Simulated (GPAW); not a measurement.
# The S K edge of HfS₂, by direction of the field

HfS₂ in the trigonal space group P3̄m1, with a = 3.640 Å and c = 6.056 Å. Nearest to the absorbing atom are three Hf at 2.54 Å. The S K edge was computed with LDA in GPAW, from dipole transitions into the empty bands. One of the 9 atoms of the repeated cell carries a full core hole. Each line is drawn as a Gaussian of 0.9 eV full width that widens to 3.5 eV at 25 eV.

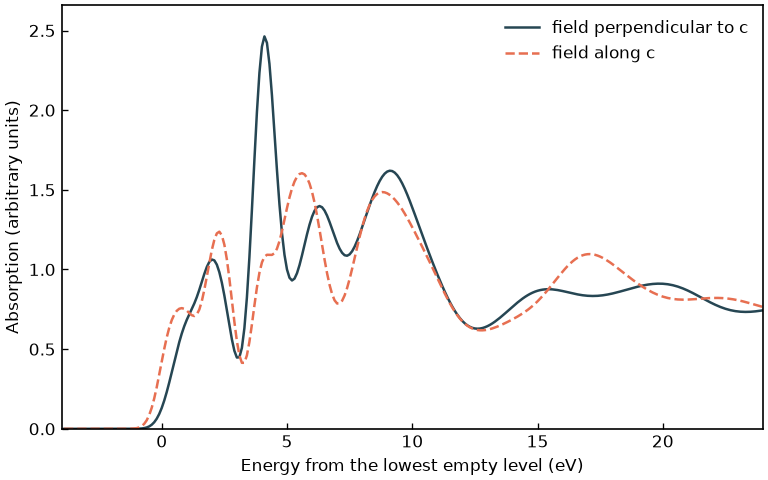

The highest maximum belongs to the field perpendicular to c, at 4.1 eV; the curve for the field along c peaks at 5.6 eV with 65 % of that height. At a K edge the field picks out the empty p states that point along it, so the difference shows how these are oriented. The curves are means over the equivalent atoms of the cell. The holes repeat every 6.3 Å, close enough that they may still act on each other. The cell is a computed one, so distances may differ a little from measured ones.

Run times and hardware (GPAW, LDA, HfS2, cutoff 430 eV), all on 4 MPI ranks of Intel Xeon Platinum 8375C at 2.90GHz (Ice Lake), shared host:

| run | atoms | k-mesh | spectrum's k-mesh | empty bands | core hole | wall time |
| --- | --- | --- | --- | --- | --- | --- |
| SCF | 3 | 8×8×4 | – | – | – | 7.5 s |
| core-level spectrum | 9 | 4×4×4 | 5×5×5 | 142 | FCH | 2.9 min |
